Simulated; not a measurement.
# Phonon dispersion of HfB₂

HfB₂, hexagonal, space group P6/mmm (No. 191), with a = 3.144 Å and c = 3.490 Å. The plot shows phonons computed with PBE by linear response on a 6 × 6 × 4 mesh of wavevectors, at the computed lattice constants. Acoustic and optical branches have colours of their own. The density of states beside it is slightly smoothed. Dots mark the points of the path between which the lines are smooth curves.

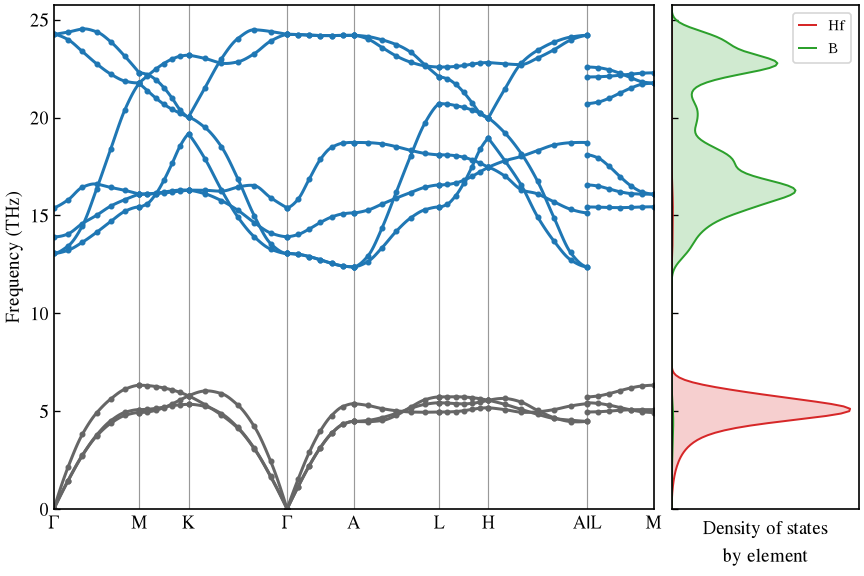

## Exercises

1. What is the highest frequency on the path, in THz and in cm⁻¹?
2. Which of the acoustic branches coincide along a line from Γ?
3. How many atoms does the primitive cell hold, judging by the number of branches?
4. What is the widest gap in the spectrum on these lines?

## Answers

1. 24.52 THz, which is 818 cm⁻¹.
2. Along Γ–A, for example, the two lowest branches coincide: they are the transverse acoustic pair, which reaches 4.48 THz at A.
3. Three: there are 9 branches, three for each atom.
4. It runs from 6.32 to 12.37 THz, with three branches below it.

Hf has most of the kinetic energy under the gap (nearly 100 %), B over it (nearly 100 %).

The run (DFPT phonons and electron-phonon coupling, PBE, HfB2, 3 atoms, k-mesh 12×12×12, cutoff 420 eV, q-mesh 6×6×4, dense mesh 24×24×16) took 3.2 min on 1 × NVIDIA GB200 (shared by up to 2 runs) with 16 threads of Arm Neoverse V2, shared host.
